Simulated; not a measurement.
# Which axis? Three views of RbZn₄As₃

RbZn₄As₃ in the tetragonal space group P4/mmm, a = 4.122 Å and c = 10.262 Å. This is the relaxed structure, by PBEsol.

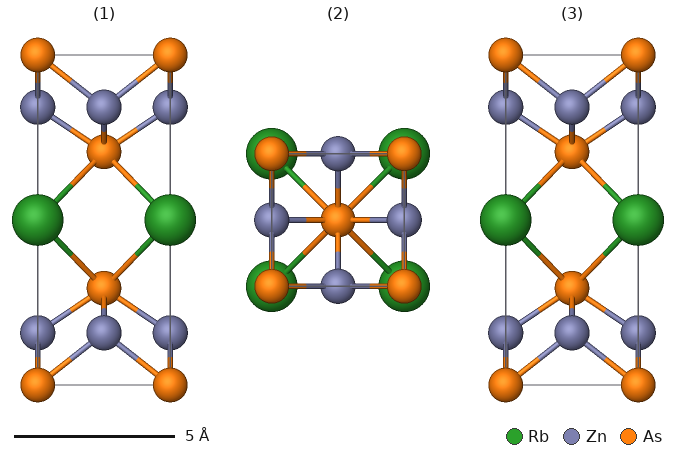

**Which panel looks down c?** Panel (2). Down c the outline of a tetragonal cell is a square, 4.12 Å on a side. The other two show rectangles of 4.12 by 10.26 Å.

Atoms that lie behind one another merge in such a view: the 22 balls drawn show at 14 places down a, 14 places down b and 9 places down c.

Measured cost: 57 s on 4 threads of Arm Neoverse V2, shared host (cell relaxation, PBEsol, RbZn4As3, 8 atoms, k-mesh 8×8×4, cutoff 420 eV).
